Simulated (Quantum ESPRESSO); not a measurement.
Below: the infrared spectrum of CaO (Lime), space group Fm-3m.

Level of theory: DFT LDA, scalar-relativistic, plane waves, PseudoDojo norm-conserving pseudopotentials, in Quantum ESPRESSO 7.5. Settings: cutoff 92 Ry, 8×8×8 k-mesh, fixed occupations, acoustic sum rule “simple”.

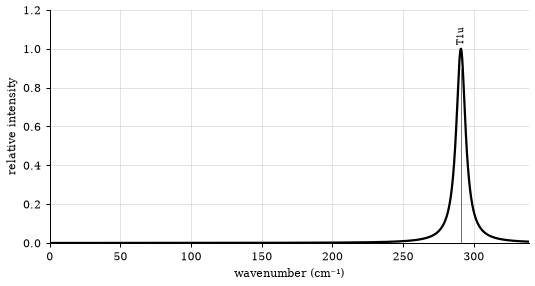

The infrared spectrum, broadened with Lorentzians of width 8 cm⁻¹; bars mark the lines.

What does this show?

2 atoms give 3 optical modes at Γ; symmetry groups them and decides which can show, and 1 distinct line is stronger than 1 % of the strongest. The crystal has an inversion centre, so only odd (u) modes absorb infrared light. The strongest infrared line lies at 291 cm⁻¹ (T1u).

Degenerate modes summed, no LO-TO term. Infrared lines, with heights relative to the strongest:

```
position (cm⁻¹)  lines merged  label  IR intensity, relative
            291             3    T1u                     100
```

Wall times in the study that this comes from, which may hold more runs than are used here (LDA, CaO, 2 atoms, k-mesh 8×8×8, cutoff 92 Ry), on shared hosts:

| program | run | hardware | wall time |
| --- | --- | --- | --- |
| Quantum ESPRESSO's pw.x | SCF | 4 MPI ranks of Arm Neoverse V1 | 7.1 s |
| Quantum ESPRESSO's ph.x | phonons by linear response | 4 MPI ranks of Arm Neoverse V1 | 83 s |
| Quantum ESPRESSO's dynmat.x | zone-centre modes, IR and Raman | 1 thread of Arm Neoverse V1 | 0.47 s |

Each time is that of one step. Some steps read the files of earlier runs, which need not all be listed here.

[Host names and launcher messages were left out of these logs when they were recorded.]

[Logs are printed without paths, hosts, clocks, repeated set-up lines and the standing remarks that a program may print on its own settings, such as how far it seeks lower states.]

[Hosts, paths, dates, database ids (printed as entryN), source tags and the programs' standing remarks are cut or masked in the printed files.]
